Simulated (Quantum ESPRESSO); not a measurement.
## Collinear magnetic orders of VPt3 with Quantum ESPRESSO

Does VPt3 prefer parallel or opposed moments, or none?

Method: PBE; plane waves with GBRV 1.5 PBE potentials, no spin-orbit coupling, in Quantum ESPRESSO 7.5.

### 1. Starting point

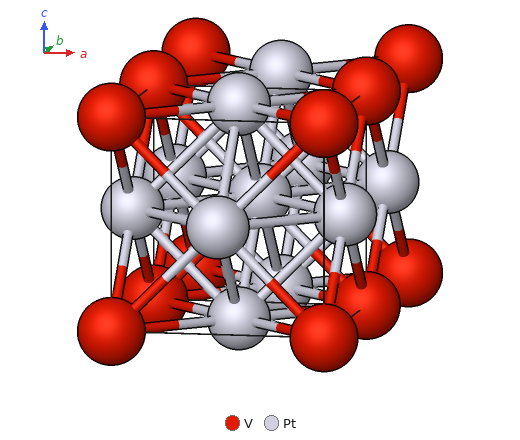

Start, viewed slightly off an axis; vanadium red, platinum light grey. 1×2×1 cells are drawn. Some periodic images of atoms are drawn too.

The cell comes from the Crystallography Open Database.

### 2. Run 1, typed as ferro ++++

The signs are those of the starting moments on the seeded atoms, the atoms that are given a moment.

ASE passes magmoms on as starting_magnetization. pw.x reads values of 1 or more as Bohr magnetons; where all are smaller, it reads them as fractions of the valence charge.

The input, pw.py:

```python
from ase import Atoms
from ase.calculators.espresso import Espresso, EspressoProfile

atoms = Atoms(['V', 'Pt', 'Pt', 'Pt'],
    cell=[[3.87, 0.0, 0.0],
         [0.0, 3.87, 0.0],
         [0.0, 0.0, 3.87]],
    scaled_positions=[[0.0, 0.0, 0.0],
         [0.0, 0.5, 0.5],
         [0.5, 0.0, 0.5],
         [0.5, 0.5, 0.0]],
    pbc=True,
    magmoms=[1.5, 0.6, 0.6, 0.6])
input_data = {
    'control': {'calculation': 'scf', 'prefix': 'pwscf', 'outdir': './tmp', 'disk_io': 'nowf'},
    'system': {'ecutwfc': 40.0, 'ecutrho': 280.0, 'nbnd': 42, 'occupations': 'smearing', 'smearing': 'fd', 'degauss': 0.00367493, 'nspin': 2},
    'electrons': {'conv_thr': 8e-09, 'electron_maxstep': 150, 'mixing_beta': 0.3},
}
atoms.calc = Espresso(
    profile=EspressoProfile(command='mpirun -n 2 pw.x -nk 2', pseudo_dir='pseudo'),
    pseudopotentials={'V': 'v_pbe_v1.4.uspp.F.UPF', 'Pt': 'pt_pbe_v1.4.uspp.F.UPF'},
    input_data=input_data,
    kpts=(8, 8, 8),
    koffset=(0, 0, 0))
atoms.get_potential_energy()
energy = atoms.calc.results['free_energy']
print(f'free energy: {energy:.6f} eV')
print('site moments (muB):', atoms.get_magnetic_moments().round(3))
```

Started as:

```console
> OMP_NUM_THREADS=1 python3 pw.py > pw.log
```

What it wrote:

```text
free energy: -10575.536041 eV
site moments (muB): [ 1.425 -0.089 -0.089 -0.089]

--- espresso.pwo ---
Program PWSCF v.7.5 starts

Warning: card &CELL ignored
Warning: card &FCP ignored
Warning: card &RISM ignored

     Message from routine setup:
     using ibrav=0 with symmetry is DISCOURAGED, use correct ibrav instead

     K-points division:     npool     =       2
     Subspace diagonalization in iterative solution of the eigenvalue problem:

     G-vector sticks info
     --------------------
     sticks:   dense  smooth     PW     G-vecs:    dense   smooth      PW
     Sum        1201     673    213                31103    13301    2325

     Using Slab Decomposition

     bravais-lattice index     =            0
     lattice parameter (alat)  =       7.3132  a.u.
     unit-cell volume          =     391.1375 (a.u.)^3
     number of atoms/cell      =            4
     number of atomic types    =            2
     number of electrons       =        61.00
     number of Kohn-Sham states=           42
     kinetic-energy cutoff     =      40.0000  Ry
     charge density cutoff     =     280.0000  Ry
     scf convergence threshold =      8.0E-09
     mixing beta               =       0.3000
     number of iterations used =            8  plain     mixing
     Exchange-correlation=  SLA  PW   PBX  PBC
                           (   1   4   3   4   0   0   0)

     celldm(1)=   7.313240  celldm(2)=   0.000000  celldm(3)=   0.000000
     celldm(4)=   0.000000  celldm(5)=   0.000000  celldm(6)=   0.000000

     crystal axes: (cart. coord. in units of alat)
               a(1) = (   1.000000   0.000000   0.000000 )
               a(2) = (   0.000000   1.000000   0.000000 )
               a(3) = (   0.000000   0.000000   1.000000 )

     reciprocal axes: (cart. coord. in units 2 pi/alat)
               b(1) = (  1.000000  0.000000  0.000000 )
               b(2) = (  0.000000  1.000000  0.000000 )
               b(3) = (  0.000000  0.000000  1.000000 )

     PseudoPot. # 1 for V  read from file:
     v_pbe_v1.4.uspp.F.UPF
     Pseudo is Ultrasoft + core correction, Zval = 13.0
     Generated by new atomic code, or converted to UPF format
     Using radial grid of  853 points,  6 beta functions with:
                l(1) =   0
                l(2) =   0
                l(3) =   1
                l(4) =   1
                l(5) =   2
                l(6) =   2
     Q(r) pseudized with  8 coefficients,  rinner =    1.100   1.100   1.100
                                                       1.100   1.100

     PseudoPot. # 2 for Pt read from file:
     pt_pbe_v1.4.uspp.F.UPF
     Pseudo is Ultrasoft + core correction, Zval = 16.0
     Generated by new atomic code, or converted to UPF format
     Using radial grid of  985 points,  6 beta functions with:
                l(1) =   0
                l(2) =   0
                l(3) =   1
                l(4) =   1
                l(5) =   2
                l(6) =   2
     Q(r) pseudized with  8 coefficients,  rinner =    1.300   1.300   1.300
                                                       1.300   1.300

     atomic species   valence    mass     pseudopotential
     V                13.00    50.94150     V ( 1.00)
     Pt               16.00   195.08400     Pt( 1.00)

     Starting magnetic structure
     atomic species   magnetization
     V               0.115
     Pt              0.037

     48 Sym. Ops., with inversion, found

   Cartesian axes

     site n.     atom                  positions (alat units)
         1        V      tau(   1) = (   0.0000000   0.0000000   0.0000000  )
         2        Pt     tau(   2) = (   0.0000000   0.5000000   0.5000000  )
         3        Pt     tau(   3) = (   0.5000000   0.0000000   0.5000000  )
         4        Pt     tau(   4) = (   0.5000000   0.5000000   0.0000000  )

     number of k points=    35  Fermi-Dirac smearing, width (Ry)=  0.0037
                       cart. coord. in units 2pi/alat
        k(    1) = (   0.0000000   0.0000000   0.0000000), wk =   0.0019531
        k(    2) = (   0.0000000   0.0000000   0.1250000), wk =   0.0117188
        k(    3) = (   0.0000000   0.0000000   0.2500000), wk =   0.0117188
        k(    4) = (   0.0000000   0.0000000   0.3750000), wk =   0.0117188
        k(    5) = (   0.0000000   0.0000000  -0.5000000), wk =   0.0058594
        [... 30 further k-points ...]

     Dense  grid:    31103 G-vectors     FFT dimensions: (  40,  40,  40)

     Smooth grid:    13301 G-vectors     FFT dimensions: (  30,  30,  30)

     Generating pointlists ...
     new r_m :   0.2917 (alat units)  2.1331 (a.u.) for type    1
     new r_m :   0.2917 (alat units)  2.1331 (a.u.) for type    2

     Initial potential from superposition of free atoms

     starting charge      59.4987, renormalised to      61.0000

     negative rho (up, down):  2.841E-01 2.636E-01
     Starting wfcs are   46 randomized atomic wfcs

     Self-consistent Calculation

     iteration #  1     ecut=    40.00 Ry     beta= 0.30
     Davidson diagonalization with overlap
     ethr =  1.00E-02,  avg # of iterations =  3.9

     negative rho (up, down):  2.674E-01 2.523E-01

     total energy              =    -775.32850243 Ry
     estimated scf accuracy    <       6.80301880 Ry

     total magnetization       =     1.34 Bohr mag/cell
     absolute magnetization    =     1.38 Bohr mag/cell

     iteration #  2     ecut=    40.00 Ry     beta= 0.30
     Davidson diagonalization with overlap
     ethr =  1.00E-02,  avg # of iterations =  2.1

     negative rho (up, down):  2.667E-01 2.536E-01

     total energy              =    -777.15701222 Ry
     estimated scf accuracy    <       7.09857232 Ry

     total magnetization       =     0.15 Bohr mag/cell
     absolute magnetization    =     0.16 Bohr mag/cell

     iteration #  3     ecut=    40.00 Ry     beta= 0.30
     Davidson diagonalization with overlap
     ethr =  1.00E-02,  avg # of iterations =  1.2

     negative rho (up, down):  2.565E-01 2.511E-01

     total energy              =    -776.50012996 Ry
     estimated scf accuracy    <       1.38518168 Ry

     total magnetization       =     0.84 Bohr mag/cell
     absolute magnetization    =     0.86 Bohr mag/cell

     [... further iterations left out ...]

     iteration # 16     ecut=    40.00 Ry     beta= 0.30
     Davidson diagonalization with overlap
     ethr =  3.09E-08,  avg # of iterations =  1.8

     negative rho (up, down):  2.513E-01 2.537E-01

     total energy              =    -777.28762317 Ry
     estimated scf accuracy    <       0.00010350 Ry

     total magnetization       =     1.28 Bohr mag/cell
     absolute magnetization    =     1.86 Bohr mag/cell

     iteration # 17     ecut=    40.00 Ry     beta= 0.30
     Davidson diagonalization with overlap
     ethr =  3.09E-08,  avg # of iterations =  2.0

     negative rho (up, down):  2.513E-01 2.537E-01

     total energy              =    -777.28762992 Ry
     estimated scf accuracy    <       0.00000066 Ry

     total magnetization       =     1.28 Bohr mag/cell
     absolute magnetization    =     1.86 Bohr mag/cell

     iteration # 18     ecut=    40.00 Ry     beta= 0.30
     Davidson diagonalization with overlap
     ethr =  1.08E-09,  avg # of iterations =  2.0

     negative rho (up, down):  2.513E-01 2.537E-01

     total energy              =    -777.28763015 Ry
     estimated scf accuracy    <       0.00000016 Ry

     total magnetization       =     1.28 Bohr mag/cell
     absolute magnetization    =     1.86 Bohr mag/cell

     iteration # 19     ecut=    40.00 Ry     beta= 0.30
     Davidson diagonalization with overlap
     ethr =  2.64E-10,  avg # of iterations =  2.0

     negative rho (up, down):  2.513E-01 2.537E-01

     Magnetic moment per site  (integrated on atomic sphere of radius R)
     atom   1 (R=0.292)  charge= 11.4425  magn=  1.4251
     atom   2 (R=0.292)  charge= 14.0170  magn= -0.0893
     atom   3 (R=0.292)  charge= 14.0170  magn= -0.0893
     atom   4 (R=0.292)  charge= 14.0170  magn= -0.0893

     End of self-consistent calculation

     [... lines left out ...]
     the Fermi energy is    22.0454 ev

!    total energy              =    -777.28763031 Ry
     estimated scf accuracy    <          7.6E-09 Ry
     smearing contrib. (-TS)   =      -0.00259626 Ry
     internal energy E=F+TS    =    -777.28503405 Ry

     The total energy is F=E-TS. E is the sum of the following terms:
     one-electron contribution =    -103.53697684 Ry
     hartree contribution      =     102.07282841 Ry
     xc contribution           =    -190.54163563 Ry
     ewald contribution        =    -585.27925000 Ry

     total magnetization       =     1.28 Bohr mag/cell
     absolute magnetization    =     1.87 Bohr mag/cell

     convergence has been achieved in  19 iterations

=------------------------------------------------------------------------------=
   JOB DONE.
=------------------------------------------------------------------------------=
```

Wall time 43 s (2 MPI ranks of Intel Xeon Platinum 8559C (Emerald Rapids), shared host); peak memory 0.39 GiB; 85 s of CPU time.

Spin moment in the atom's sphere by atom:

| atom | spin moment in the atom's sphere (μB) |
| --- | --- |
| V1 | 1.43 |
| Pt2 | -0.09 |
| Pt3 | -0.09 |
| Pt4 | -0.09 |

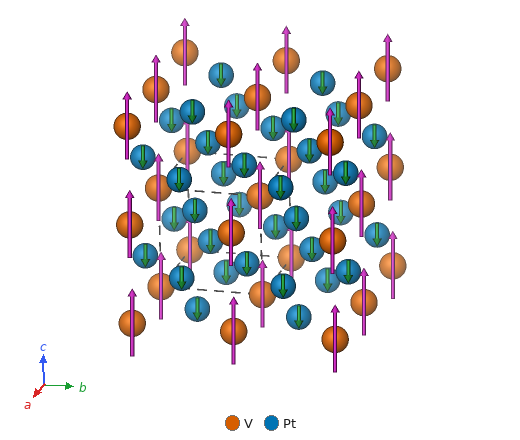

Spin moment in the atom's sphere as arrows, the longest 1.43 μB. Up and down stand for the sign. Arrows give size and sign along the axis of quantisation, drawn up and down the page. Each arrow also spans its atom, so small moments look longer than they are. The two directions have two colours. 2×2×2 cells are drawn. Some periodic images of atoms are drawn too.

Numbers from this step:

* smearing term TS: 0.03532 eV
* magnetization: 1.277 μB
* absolute magnetization: 1.866 μB
* final state: ferromagnetic

The typed signs were not kept.

### 3. Run 2 (antiferro q=(0,1/2,1/2) +−+−+−+−)

The cell is doubled to 8 atoms to hold this order. The wavevector q is in fractions of the reciprocal vectors of the crystal's primitive cell, as the cells of these inputs are built from it; moments change sign between cells as cos(2π q·R).

The input, pw.py:

```python
from ase import Atoms
from ase.calculators.espresso import Espresso, EspressoProfile

atoms = Atoms(['V', 'V', 'Pt', 'Pt', 'Pt', 'Pt', 'Pt', 'Pt'],
    cell=[[3.87, 0.0, 0.0],
         [0.0, 7.74, 0.0],
         [0.0, 3.87, 3.87]],
    scaled_positions=[[0.0, 0.0, 0.0],
         [0.0, 0.5, 0.0],
         [0.0, 0.0, 0.5],
         [0.0, 0.5, 0.5],
         [0.5, 0.75, 0.5],
         [0.5, 0.25, 0.5],
         [0.5, 0.25, 0.0],
         [0.5, 0.75, 0.0]],
    pbc=True,
    magmoms=[1.5, -1.5, 0.6, -0.6, 0.6, -0.6, 0.6, -0.6])
input_data = {
    'control': {'calculation': 'scf', 'prefix': 'pwscf', 'outdir': './tmp', 'disk_io': 'nowf'},
    'system': {'ecutwfc': 40.0, 'ecutrho': 280.0, 'nbnd': 76, 'occupations': 'smearing', 'smearing': 'fd', 'degauss': 0.00367493, 'nspin': 2},
    'electrons': {'conv_thr': 1.6e-08, 'electron_maxstep': 150, 'mixing_beta': 0.3},
}
atoms.calc = Espresso(
    profile=EspressoProfile(command='mpirun -n 2 pw.x -nk 2', pseudo_dir='pseudo'),
    pseudopotentials={'V': 'v_pbe_v1.4.uspp.F.UPF', 'Pt': 'pt_pbe_v1.4.uspp.F.UPF'},
    input_data=input_data,
    kpts=(8, 4, 8),
    koffset=(0, 0, 0))
atoms.get_potential_energy()
energy = atoms.calc.results['free_energy']
print(f'free energy: {energy:.6f} eV')
print('site moments (muB):', atoms.get_magnetic_moments().round(3))
```

Started as:

```console
> OMP_NUM_THREADS=1 python3 pw.py > pw.log
```

What it wrote:

```text
[banner, memory and clock lines left out]
free energy: -21150.804633 eV
site moments (muB): [ 1.076 -1.082  0.     0.     0.     0.     0.     0.   ]

--- espresso.pwo ---
Program PWSCF v.7.5 starts

Warning: card &CELL ignored
Warning: card &FCP ignored
Warning: card &RISM ignored

     Message from routine setup:
     using ibrav=0 with symmetry is DISCOURAGED, use correct ibrav instead

     bravais-lattice index     =            0
     lattice parameter (alat)  =       7.3132  a.u.
     unit-cell volume          =     782.2751 (a.u.)^3
     number of atoms/cell      =            8
     number of atomic types    =            4
     number of electrons       =       122.00
     number of Kohn-Sham states=           76
     kinetic-energy cutoff     =      40.0000  Ry
     charge density cutoff     =     280.0000  Ry
     scf convergence threshold =      1.6E-08
     mixing beta               =       0.3000
     number of iterations used =            8  plain     mixing
     Exchange-correlation=  SLA  PW   PBX  PBC
                           (   1   4   3   4   0   0   0)

     celldm(1)=   7.313240  celldm(2)=   0.000000  celldm(3)=   0.000000
     celldm(4)=   0.000000  celldm(5)=   0.000000  celldm(6)=   0.000000

     crystal axes: (cart. coord. in units of alat)
               a(1) = (   1.000000   0.000000   0.000000 )
               a(2) = (   0.000000   2.000000   0.000000 )
               a(3) = (   0.000000   1.000000   1.000000 )

     reciprocal axes: (cart. coord. in units 2 pi/alat)
               b(1) = (  1.000000  0.000000  0.000000 )
               b(2) = (  0.000000  0.500000 -0.500000 )
               b(3) = (  0.000000  0.000000  1.000000 )

     PseudoPot. # 1 for V  read from file:
     v_pbe_v1.4.uspp.F.UPF
     Pseudo is Ultrasoft + core correction, Zval = 13.0

     PseudoPot. # 2 for V  read from file:
     v_pbe_v1.4.uspp.F.UPF
     Pseudo is Ultrasoft + core correction, Zval = 13.0

     PseudoPot. # 3 for Pt read from file:
     pt_pbe_v1.4.uspp.F.UPF
     Pseudo is Ultrasoft + core correction, Zval = 16.0

     PseudoPot. # 4 for Pt read from file:
     pt_pbe_v1.4.uspp.F.UPF
     Pseudo is Ultrasoft + core correction, Zval = 16.0

     atomic species   valence    mass     pseudopotential
     V                13.00    50.94150     V ( 1.00)
     V1               13.00    50.94150     V ( 1.00)
     Pt               16.00   195.08400     Pt( 1.00)
     Pt1              16.00   195.08400     Pt( 1.00)

     Starting magnetic structure
     atomic species   magnetization
     V               0.115
     V1             -0.115
     Pt              0.037
     Pt1            -0.037

      4 Sym. Ops. (no inversion) found

   Cartesian axes

     site n.     atom                  positions (alat units)
         1        V      tau(   1) = (   0.0000000   0.0000000   0.0000000  )
         2        V1     tau(   2) = (   0.0000000   1.0000000   0.0000000  )
         3        Pt     tau(   3) = (   0.0000000   0.5000000   0.5000000  )
         4        Pt1    tau(   4) = (   0.0000000   1.5000000   0.5000000  )
         5        Pt     tau(   5) = (   0.5000000   2.0000000   0.5000000  )
         6        Pt1    tau(   6) = (   0.5000000   1.0000000   0.5000000  )
         7        Pt     tau(   7) = (   0.5000000   0.5000000   0.0000000  )
         8        Pt1    tau(   8) = (   0.5000000   1.5000000   0.0000000  )

     number of k points=    65  Fermi-Dirac smearing, width (Ry)=  0.0037
                       cart. coord. in units 2pi/alat
        k(    1) = (   0.0000000   0.0000000   0.0000000), wk =   0.0039062
        k(    2) = (   0.0000000   0.0000000   0.1250000), wk =   0.0156250
        k(    3) = (   0.0000000   0.0000000   0.2500000), wk =   0.0156250
        k(    4) = (   0.0000000   0.0000000   0.3750000), wk =   0.0156250
        k(    5) = (   0.0000000   0.0000000  -0.5000000), wk =   0.0039062
        [... 60 further k-points ...]

     Dense  grid:    61991 G-vectors     FFT dimensions: (  40,  80,  60)

     Smooth grid:    26749 G-vectors     FFT dimensions: (  30,  60,  45)

     Generating pointlists ...
     new r_m :   0.2917 (alat units)  2.1331 (a.u.) for type    1
     new r_m :   0.2917 (alat units)  2.1331 (a.u.) for type    2
     new r_m :   0.2917 (alat units)  2.1331 (a.u.) for type    3
     new r_m :   0.2917 (alat units)  2.1331 (a.u.) for type    4

     Initial potential from superposition of free atoms

     starting charge     118.9975, renormalised to     122.0000

     negative rho (up, down):  5.627E-01 5.627E-01
     Starting wfcs are   92 randomized atomic wfcs

     Self-consistent Calculation

     iteration #  1     ecut=    40.00 Ry     beta= 0.30
     Davidson diagonalization with overlap
     ethr =  1.00E-02,  avg # of iterations =  2.2

     negative rho (up, down):  5.346E-01 5.346E-01

     total energy              =   -1550.58669988 Ry
     estimated scf accuracy    <      13.73296002 Ry

     total magnetization       =     0.00 Bohr mag/cell
     absolute magnetization    =     3.24 Bohr mag/cell

     iteration #  2     ecut=    40.00 Ry     beta= 0.30
     Davidson diagonalization with overlap
     ethr =  1.00E-02,  avg # of iterations =  2.2

     negative rho (up, down):  5.351E-01 5.351E-01

     total energy              =   -1554.37696563 Ry
     estimated scf accuracy    <      14.30503181 Ry

     total magnetization       =    -0.00 Bohr mag/cell
     absolute magnetization    =     0.42 Bohr mag/cell

     [... further iterations left out ...]

     iteration # 25     ecut=    40.00 Ry     beta= 0.30
     Davidson diagonalization with overlap
     ethr =  5.30E-11,  avg # of iterations =  2.0

     negative rho (up, down):  5.211E-01 5.211E-01

     total energy              =   -1554.55560343 Ry
     estimated scf accuracy    <       0.00000004 Ry

     total magnetization       =    -0.01 Bohr mag/cell
     absolute magnetization    =     2.51 Bohr mag/cell

     iteration # 26     ecut=    40.00 Ry     beta= 0.30
     Davidson diagonalization with overlap
     ethr =  3.13E-11,  avg # of iterations =  2.1

     negative rho (up, down):  5.211E-01 5.211E-01

     Magnetic moment per site  (integrated on atomic sphere of radius R)
     atom   1 (R=0.292)  charge= 11.4357  magn=  1.0756
     atom   2 (R=0.292)  charge= 11.4359  magn= -1.0824
     atom   3 (R=0.292)  charge= 14.0161  magn=  0.0001
     atom   4 (R=0.292)  charge= 14.0161  magn=  0.0001
     atom   5 (R=0.292)  charge= 14.0195  magn=  0.0002
     atom   6 (R=0.292)  charge= 14.0195  magn=  0.0002
     atom   7 (R=0.292)  charge= 14.0196  magn=  0.0002
     atom   8 (R=0.292)  charge= 14.0195  magn=  0.0002

     End of self-consistent calculation

     Number of k-points >= 100: set verbosity='high' to print the bands.

     the Fermi energy is    22.1164 ev

!    total energy              =   -1554.55560347 Ry
     estimated scf accuracy    <       0.00000001 Ry
     smearing contrib. (-TS)   =      -0.00696836 Ry
     internal energy E=F+TS    =   -1554.54863511 Ry

     The total energy is F=E-TS. E is the sum of the following terms:
     one-electron contribution =    -207.03262509 Ry
     hartree contribution      =     204.08644615 Ry
     xc contribution           =    -381.04395617 Ry
     ewald contribution        =   -1170.55849999 Ry

     total magnetization       =    -0.01 Bohr mag/cell
     absolute magnetization    =     2.51 Bohr mag/cell

     convergence has been achieved in  26 iterations
```

Run time: 9.2 min. Hardware: 2 MPI ranks; peak memory 1 GiB.

Spin moment in the atom's sphere by atom:

| atom | spin moment in the atom's sphere (μB) |
| --- | --- |
| V1 | 1.08 |
| V2 | -1.08 |
| Pt3 | 0.00 |
| Pt4 | 0.00 |
| Pt5 | 0.00 |
| Pt6 | 0.00 |
| Pt7 | 0.00 |
| Pt8 | 0.00 |

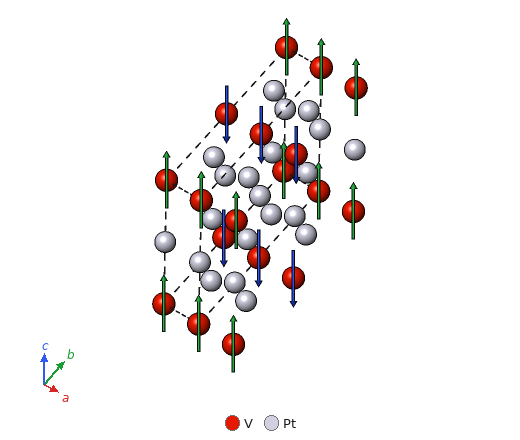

Spin moment in the atom's sphere as arrows, the longest 1.08 μB. Up and down stand for the sign. Arrows give size and sign along the axis of quantisation, drawn up and down the page. The two directions have two colours. 2×1×1 cells are drawn. Some periodic images of atoms are drawn too.

Read from the output:

```yaml
smearing_term_ts: 0.09481 eV
magnetization: -0.006 μB
absolute_magnetization: 2.512 μB
final_state: antiferromagnetic
```

The typed signs were not kept.

(Continued in part 2 of 2.)

[Logs and program files are shortened in this print: banners, set-up blocks, solver, clock and traceback lines can be left out without a mark of their own.]

[Logs are printed without paths, hosts, clocks, repeated set-up lines and the standing remarks that a program may print on its own settings, such as how far it seeks lower states.]

[Hosts, paths, dates, database ids (printed as entryN), source tags and the programs' standing remarks are cut or masked in the printed files.]

[Where a cell is said to come from a database of computed structures, the database is the Materials Project.]
